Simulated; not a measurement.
# MgB₄ seen along its three axes

MgB₄ in the orthorhombic space group Pnma; a = 5.443 Å, b = 4.380 Å and c = 7.410 Å. Cell and atoms were relaxed with PBEsol.

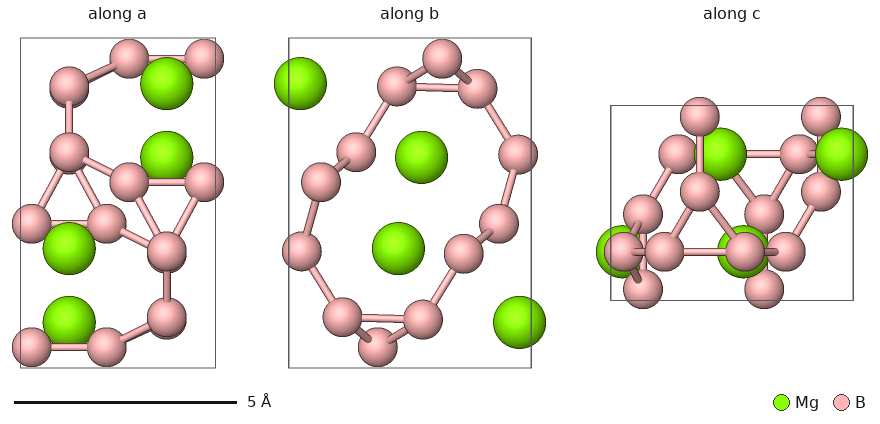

All three outlines are rectangles: b and c (4.38 by 7.41 Å) down a, a and c (5.44 by 7.41 Å) down b and a and b (5.44 by 4.38 Å) down c.

Whether MgB₄ takes this structure at room conditions isn't tested here.

Cost of the run (cell relaxation, PBEsol, MgB4, 20 atoms, k-mesh 5×6×4, cutoff 420 eV): 38 s of wall time on 4 threads of Arm Neoverse V1, shared host.
